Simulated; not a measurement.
Run report: CH₄OSSi, geometry relaxation

CH₄OSSi, computed with RKS PBE0-D4/def2-TZVP.

Figures and captions count atoms from 1; the log counts them from 0 in places.

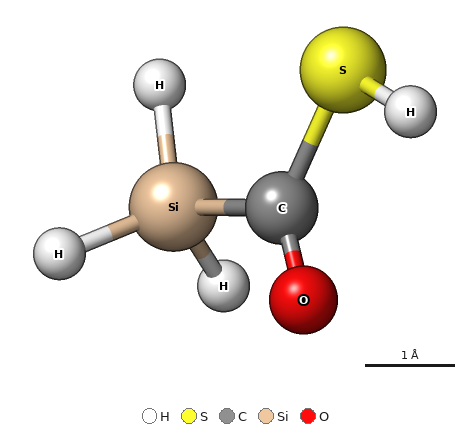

**Figure 1.** The structure as given in the input (ball-and-stick view, seen at a tilt).

Input file
```yaml
crystal:
  periodic: [false, false, false]
  atoms:
    - {symbol: H, position_ang: [-0.265524, -1.975619, -0.423921]}
    - {symbol: S, position_ang: [-0.767306, -0.938406, -1.151708]}
    - {symbol: C, position_ang: [-0.041335, 0.328611, -0.165464]}
    - {symbol: Si, position_ang: [-0.424695, 2.133899, -0.713859]}
    - {symbol: O, position_ang: [0.658963, 0.127987, 0.804894]}
    - {symbol: H, position_ang: [-1.278498, 2.128623, -1.926709]}
    - {symbol: H, position_ang: [0.874946, 2.793554, -0.981967]}
    - {symbol: H, position_ang: [-1.119275, 2.792906, 0.417766]}
basis:
  gaussian: {orbitals: def2-TZVP}
hamiltonian: {xc: pbe0, dispersion: d4}
relax: {f_tol: 0.005, max_steps: 200}
```

Launched with:
```bash
dft run in.yaml --threads 8 --pin off --events-out ev --progress --plain --max-ram 19148MiB
```

What the program printed
```
Functional definition: PBE0
  name "PBE0"
  cite "Adamo & Barone, J. Chem. Phys. 110, 6158 (1999) doi:10.1063/1.478522"
  cite "Perdew, Burke & Ernzerhof, Phys. Rev. Lett. 77, 3865 (1996) doi:10.1103/PhysRevLett.77.3865"
  parent pbe
  parameter a = 0.25
  parameter kappa = 0.804
  parameter beta = 0.06672455060314922
  exchange = (1 - a)*pbe_x(kappa = kappa, mu = beta*pi^2/3) + a*exact_x
  correlation = pbe_c(beta = beta)
1046 factors; their error is unknown
mean field evaluation 1: about -21847.8905 eV, gradient 5.0e1 eV
mean field evaluation 2: about -21822.7917 eV, gradient 1.2e2 eV
mean field evaluation 4: about -21852.6515 eV, gradient 1.1e1 eV
mean field evaluation 8: about -21852.9125 eV, gradient 1.3e-1 eV
mean field evaluation 16: about -21852.9781 eV, gradient 9.6e-5 eV
mean field -21852.97808996 eV, -803.0821323257 hartree, gradient 1.8e-5 eV, S^2 0.000000; 0 other end points of the search recorded, 0 dependent functions left out
the calculation of the forces begins
reference -21852.97812003 eV, -803.0821334305 hartree; 24, 24 occupied and 136, 136 virtual orbitals, 1046 factors
relax step   1: F+E_penalty+E_count = -21853.12887488 eV  Δ(F+E_penalty+E_count) = +0.000e0 eV  max|allowed force component| = 7.341e-1 eV/Å  Δτ_max = 0.0000 Å  (28 SCF iters, accepted)
these checks for a lower state are left out or cut short: starts, cluster_reference, orbital_swaps, neighbouring_geometries, increment
1046 factors; their error is unknown
mean field -21852.98655954 eV, -803.0824435767 hartree, gradient 1.8e-5 eV, S^2 0.000000; 0 other end points of the search recorded, 0 dependent functions left out
the calculation of the forces begins
reference -21852.98658960 eV, -803.0824446815 hartree; 24, 24 occupied and 136, 136 virtual orbitals, 1046 factors
relax step   2: F+E_penalty+E_count = -21853.13726001 eV  Δ(F+E_penalty+E_count) = -8.385e-3 eV  max|allowed force component| = 3.345e-1 eV/Å  Δτ_max = 0.0091 Å  (33 SCF iters, accepted)
these checks for a lower state are left out or cut short: starts, cluster_reference, orbital_swaps, neighbouring_geometries, increment
1046 factors; their error is unknown
mean field evaluation 32: about -21852.9896 eV, gradient 1.8e-5 eV
mean field -21852.98963029 eV, -803.0825564249 hartree, gradient 1.8e-5 eV, S^2 0.000000; 0 other end points of the search recorded, 0 dependent functions left out
the calculation of the forces begins
reference -21852.98966034 eV, -803.0825575291 hartree; 24, 24 occupied and 136, 136 virtual orbitals, 1046 factors
relax step   3: F+E_penalty+E_count = -21853.14013967 eV  Δ(F+E_penalty+E_count) = -2.880e-3 eV  max|allowed force component| = 9.436e-2 eV/Å  Δτ_max = 0.0120 Å  (33 SCF iters, accepted)
these checks for a lower state are left out or cut short: starts, cluster_reference, orbital_swaps, neighbouring_geometries, increment
1046 factors; their error is unknown
mean field -21852.98980441 eV, -803.0825628237 hartree, gradient 1.7e-5 eV, S^2 0.000000; 0 other end points of the search recorded, 0 dependent functions left out
the calculation of the forces begins
reference -21852.98983444 eV, -803.0825639271 hartree; 24, 24 occupied and 136, 136 virtual orbitals, 1046 factors
relax step   4: F+E_penalty+E_count = -21853.14040384 eV  Δ(F+E_penalty+E_count) = -2.642e-4 eV  max|allowed force component| = 9.158e-2 eV/Å  Δτ_max = 0.0148 Å  (32 SCF iters, accepted)
these checks for a lower state are left out or cut short: starts, cluster_reference, orbital_swaps, neighbouring_geometries, increment
1046 factors; their error is unknown
mean field -21852.98981538 eV, -803.0825632269 hartree, gradient 1.7e-5 eV, S^2 0.000000; 0 other end points of the search recorded, 0 dependent functions left out
the calculation of the forces begins
reference -21852.98984538 eV, -803.0825643293 hartree; 24, 24 occupied and 136, 136 virtual orbitals, 1046 factors
relax step   5: F+E_penalty+E_count = -21853.14044380 eV  Δ(F+E_penalty+E_count) = -3.995e-5 eV  max|allowed force component| = 6.368e-2 eV/Å  Δτ_max = 0.0114 Å  (33 SCF iters, accepted)
these checks for a lower state are left out or cut short: starts, cluster_reference, orbital_swaps, neighbouring_geometries, increment
1046 factors; their error is unknown
mean field -21852.98992531 eV, -803.0825672666 hartree, gradient 1.7e-5 eV, S^2 0.000000; 0 other end points of the search recorded, 0 dependent functions left out
the calculation of the forces begins
reference -21852.98995533 eV, -803.0825683698 hartree; 24, 24 occupied and 136, 136 virtual orbitals, 1046 factors
relax step   6: F+E_penalty+E_count = -21853.14042816 eV  Δ(F+E_penalty+E_count) = +1.564e-5 eV  max|allowed force component| = 8.690e-2 eV/Å  Δτ_max = 0.0182 Å  (32 SCF iters, rejected (line search))
these checks for a lower state are left out or cut short: starts, cluster_reference, orbital_swaps, neighbouring_geometries, increment
1046 factors; their error is unknown
mean field -21852.99041987 eV, -803.0825854412 hartree, gradient 1.7e-5 eV, S^2 0.000000; 0 other end points of the search recorded, 0 dependent functions left out
the calculation of the forces begins
reference -21852.99044988 eV, -803.0825865442 hartree; 24, 24 occupied and 136, 136 virtual orbitals, 1046 factors
relax step   7: F+E_penalty+E_count = -21853.14098746 eV  Δ(F+E_penalty+E_count) = -5.437e-4 eV  max|allowed force component| = 8.578e-3 eV/Å  Δτ_max = 0.0091 Å  (33 SCF iters, accepted)
these checks for a lower state are left out or cut short: starts, cluster_reference, orbital_swaps, neighbouring_geometries, increment
1046 factors; their error is unknown
mean field evaluation 64: about -21852.9904 eV, gradient 4.1e-5 eV
mean field -21852.99043404 eV, -803.0825859620 hartree, gradient 1.7e-5 eV, S^2 0.000000; 0 other end points of the search recorded, 0 dependent functions left out
the calculation of the forces begins
reference -21852.99046405 eV, -803.0825870649 hartree; 24, 24 occupied and 136, 136 virtual orbitals, 1046 factors
relax step   8: F+E_penalty+E_count = -21853.14099398 eV  Δ(F+E_penalty+E_count) = -6.526e-6 eV  max|allowed force component| = 5.421e-3 eV/Å  Δτ_max = 0.0036 Å  (34 SCF iters, accepted)
these checks for a lower state are left out or cut short: starts, cluster_reference, orbital_swaps, neighbouring_geometries, increment
1046 factors; their error is unknown
mean field -21852.99043573 eV, -803.0825860242 hartree, gradient 1.7e-5 eV, S^2 0.000000; 0 other end points of the search recorded, 0 dependent functions left out
the calculation of the forces begins
reference -21852.99046575 eV, -803.0825871272 hartree; 24, 24 occupied and 136, 136 virtual orbitals, 1046 factors
relax step   9: F+E_penalty+E_count = -21853.14099720 eV  Δ(F+E_penalty+E_count) = -3.212e-6 eV  max|allowed force component| = 2.745e-3 eV/Å  Δτ_max = 0.0022 Å  (24 SCF iters, accepted)
```

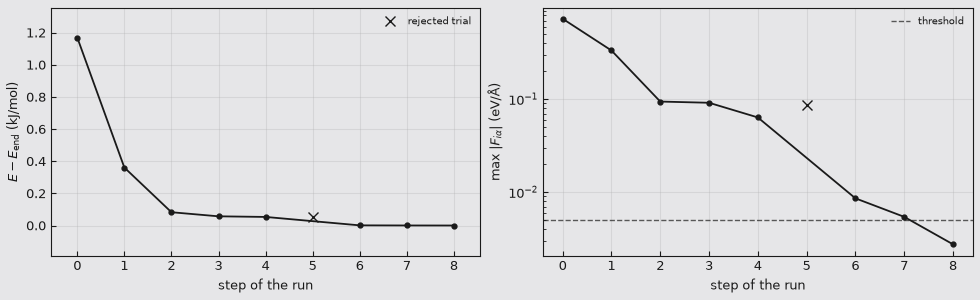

**Figure 2.** Progress of the relaxation, step by step (the first geometry is step 0 here and step 1 in the log).

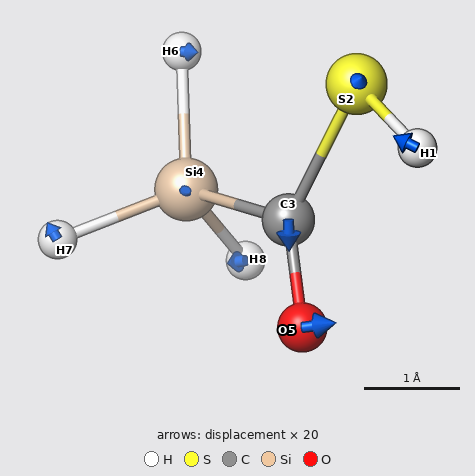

**Figure 3.** The starting structure with the displacements as blue arrows, magnified 20 times (ball-and-stick view, seen at a tilt). The two geometries are laid on each other by the best rigid fit. The atom that moves furthest after the best rigid fit is O5 (0.019 Å). Largest moves by element: O 0.019 Å, C 0.018 Å, H 0.015 Å, S 0.009 Å, Si 0.005 Å. Among the contacts that change: S2–C3 1.762 → 1.785 Å, H1–S2 1.363 → 1.346 Å, C3–O5 1.213 → 1.201 Å. The energy falls by 1.17 kJ/mol in 8 geometry steps. Largest force component: 0.73 eV/Å at the start, 0.0027 eV/Å at the end. The line search rejected the trial step at point 5 (counted from 0) and went back. (Atoms are counted from 1 in the order of the input.)

```
1046 factors; their error is unknown
mean field -21852.99043573 eV, -803.0825860242 hartree, gradient 1.8e-5 eV, S^2 0.000000; 1 other end points of the search recorded, 0 dependent functions left out
the calculation of the forces begins
reference -21852.99046575 eV, -803.0825871272 hartree; 24, 24 occupied and 136, 136 virtual orbitals, 1046 factors
Total energy: -21853.14102721 eV, -803.0881201590 hartree
Atom 0 at    -0.261771    -1.967271    -0.435673 Å, force     0.000129    -0.000298     0.000009 eV/Å
Atom 1 at    -0.766284    -0.946921    -1.154880 Å, force    -0.000419     0.000101    -0.000821 eV/Å
Atom 2 at    -0.036105     0.335330    -0.149900 Å, force    -0.001413     0.001116    -0.001875 eV/Å
Atom 3 at    -0.423948     2.137724    -0.711534 Å, force    -0.000117    -0.000269    -0.000212 eV/Å
Atom 4 at     0.649470     0.111953     0.810825 Å, force     0.001691    -0.000125     0.002745 eV/Å
Atom 5 at    -1.281124     2.119864    -1.922696 Å, force     0.000028    -0.000037     0.000242 eV/Å
Atom 6 at     0.873805     2.795440    -0.992527 Å, force    -0.000143    -0.000317    -0.000037 eV/Å
Atom 7 at    -1.116766     2.805436     0.415416 Å, force     0.000244    -0.000169    -0.000050 eV/Å
Dipole moment:    -0.163655     0.070161    -0.229279 e Å
```

Trajectory as extended XYZ (Å, eV, eV/Å), 9 frames, from step=1 to step=9
```
8
Properties=species:S:1:pos:R:3:forces:R:3 step=1 energy=-21853.12887
H    -0.2655   -1.9756   -0.4239   -0.1420   0.2863  -0.2155
S    -0.7673   -0.9384   -1.1517    0.0724  -0.5079   0.1248
C    -0.0413    0.3286   -0.1655    0.5402   0.2041   0.7341
Si   -0.4247    2.1339   -0.7139    0.0014   0.0078   0.0130
O     0.6590    0.1280    0.8049   -0.4522   0.0078  -0.6162
H    -1.2785    2.1286   -1.9267   -0.0123   0.0175  -0.0212
H     0.8749    2.7936   -0.9820   -0.0052  -0.0072  -0.0089
H    -1.1193    2.7929    0.4178   -0.0023  -0.0085  -0.0102
8
Properties=species:S:1:pos:R:3:forces:R:3 step=2 energy=-21853.13726
H    -0.2626   -1.9747   -0.4268   -0.0538   0.1280  -0.0759
S    -0.7670   -0.9450   -1.1455   -0.0318  -0.2959  -0.0494
C    -0.0390    0.3301   -0.1624    0.2203   0.1715   0.3345
Si   -0.4244    2.1348   -0.7136   -0.0148   0.0181  -0.0252
O     0.6542    0.1245    0.8028   -0.1231  -0.0161  -0.1849
H    -1.2785    2.1364   -1.9275   -0.0021  -0.0019  -0.0028
H     0.8751    2.7928   -0.9851    0.0010  -0.0014   0.0032
H    -1.1206    2.7926    0.4172    0.0042  -0.0023   0.0006
8
Properties=species:S:1:pos:R:3:forces:R:3 step=3 energy=-21853.14014
H    -0.2613   -1.9716   -0.4295    0.0250  -0.0263   0.0241
S    -0.7665   -0.9543   -1.1498   -0.0557   0.0139  -0.0251
C    -0.0435    0.3335   -0.1519    0.0944   0.0437  -0.0418
Si   -0.4255    2.1370   -0.7139   -0.0350   0.0011   0.0039
O     0.6570    0.1216    0.8011   -0.0350  -0.0285   0.0281
H    -1.2794    2.1367   -1.9284    0.0064  -0.0111   0.0104
H     0.8758    2.7914   -0.9853    0.0021  -0.0057   0.0013
H    -1.1193    2.7971    0.4167   -0.0022   0.0129  -0.0010
8
Properties=species:S:1:pos:R:3:forces:R:3 step=4 energy=-21853.14040
H    -0.2630   -1.9678   -0.4330    0.0149  -0.0123   0.0104
S    -0.7676   -0.9488   -1.1525   -0.0444   0.0004  -0.0116
C    -0.0423    0.3355   -0.1500    0.0916   0.0075  -0.0350
Si   -0.4236    2.1368   -0.7109   -0.0423   0.0225  -0.0113
O     0.6564    0.1173    0.8026   -0.0212  -0.0236   0.0431
H    -1.2775    2.1226   -1.9245   -0.0019   0.0038  -0.0013
H     0.8750    2.7944   -0.9878    0.0023  -0.0076   0.0048
H    -1.1202    2.8015    0.4153    0.0010   0.0093   0.0009
8
Properties=species:S:1:pos:R:3:forces:R:3 step=5 energy=-21853.14044
H    -0.2570   -1.9624   -0.4390    0.0178  -0.0629   0.0340
S    -0.7770   -0.9454   -1.1470   -0.0358   0.0213  -0.0307
C    -0.0415    0.3343   -0.1466    0.0637   0.0446  -0.0418
Si   -0.4237    2.1360   -0.7116   -0.0175   0.0159   0.0147
O     0.6586    0.1130    0.8043   -0.0195  -0.0190   0.0225
H    -1.2751    2.1197   -1.9266   -0.0051  -0.0018  -0.0022
H     0.8753    2.7942   -0.9872   -0.0039  -0.0094   0.0050
H    -1.1222    2.8021    0.4127    0.0003   0.0112  -0.0016
8
Properties=species:S:1:pos:R:3:forces:R:3 step=6 energy=-21853.14043 accepted=F
H    -0.2695   -1.9696   -0.4291    0.0110  -0.0099   0.0151
S    -0.7686   -0.9513   -1.1534    0.0232   0.0564  -0.0073
C    -0.0273    0.3363   -0.1578   -0.0869  -0.0492   0.0419
Si   -0.4236    2.1381   -0.7121    0.0143   0.0079  -0.0276
O     0.6535    0.1148    0.8065    0.0315  -0.0030  -0.0206
H    -1.2793    2.1226   -1.9245    0.0054  -0.0001   0.0006
H     0.8732    2.8001   -0.9858    0.0004   0.0094  -0.0066
H    -1.1210    2.8005    0.4152    0.0010  -0.0115   0.0044
8
Properties=species:S:1:pos:R:3:forces:R:3 step=7 energy=-21853.14099
H    -0.2636   -1.9676   -0.4356   -0.0006   0.0013   0.0004
S    -0.7700   -0.9463   -1.1522    0.0020  -0.0021   0.0011
C    -0.0347    0.3354   -0.1502   -0.0049   0.0079  -0.0086
Si   -0.4239    2.1378   -0.7115    0.0005  -0.0045   0.0011
O     0.6544    0.1124    0.8080    0.0037  -0.0053   0.0065
H    -1.2785    2.1189   -1.9244   -0.0009   0.0012  -0.0003
H     0.8737    2.7970   -0.9893   -0.0001   0.0009  -0.0004
H    -1.1201    2.8038    0.4143    0.0002   0.0007   0.0001
8
Properties=species:S:1:pos:R:3:forces:R:3 step=8 energy=-21853.14099
H    -0.2624   -1.9671   -0.4348   -0.0014   0.0006  -0.0021
S    -0.7676   -0.9470   -1.1542    0.0033   0.0005   0.0043
C    -0.0356    0.3353   -0.1503    0.0024  -0.0039   0.0032
Si   -0.4239    2.1375   -0.7116    0.0000   0.0042  -0.0005
O     0.6513    0.1118    0.8096   -0.0044   0.0014  -0.0054
H    -1.2802    2.1202   -1.9234    0.0002  -0.0011   0.0006
H     0.8737    2.7962   -0.9912   -0.0007  -0.0010   0.0002
H    -1.1180    2.8046    0.4150    0.0007  -0.0008  -0.0002
8
Properties=species:S:1:pos:R:3:forces:R:3 step=9 energy=-21853.14100
H    -0.2618   -1.9673   -0.4357    0.0001  -0.0003   0.0000
S    -0.7663   -0.9469   -1.1549   -0.0004   0.0001  -0.0008
C    -0.0361    0.3353   -0.1499   -0.0014   0.0011  -0.0019
Si   -0.4239    2.1377   -0.7115   -0.0001  -0.0003  -0.0002
O     0.6495    0.1120    0.8108    0.0017  -0.0001   0.0027
H    -1.2811    2.1199   -1.9227    0.0000   0.0000   0.0002
H     0.8738    2.7954   -0.9925   -0.0001  -0.0003   0.0000
H    -1.1168    2.8054    0.4154    0.0002  -0.0002  -0.0001
```

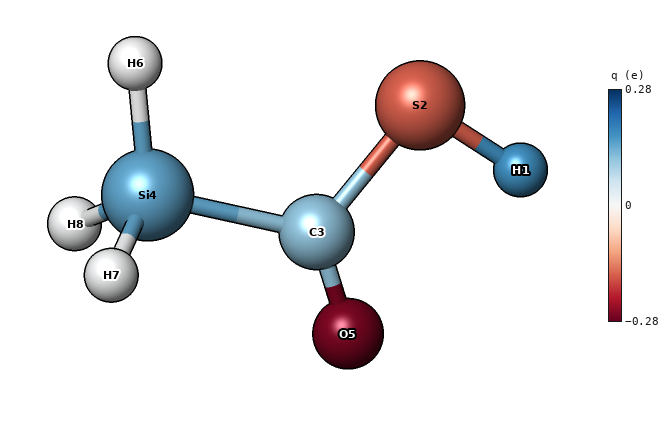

**Figure 4.** Mulliken charges, as the colour of each atom (ball-and-stick view, seen at a tilt; atoms are numbered from 1 in the order of the input; Mulliken charges depend strongly on the basis). By element: H 0.00 to +0.17, S −0.17, C +0.11, Si +0.15 and O −0.26 e.

Results in brief

- outcome: converged
- total energy: −21853.1410 eV
- mean-field energy: −21852.9905 eV
- dispersion energy: −0.1506 eV
- SCF solution under orbital rotations: stable
- largest force (length of the vector) at the end: 0.003 eV/Å
- dipole moment: 1.39 D
- hardware: 8 threads of Intel Xeon, 63 GiB of memory available, shared host
- wall time: 6 s (CPU time 35 s)
- peak memory: 0.58 GiB
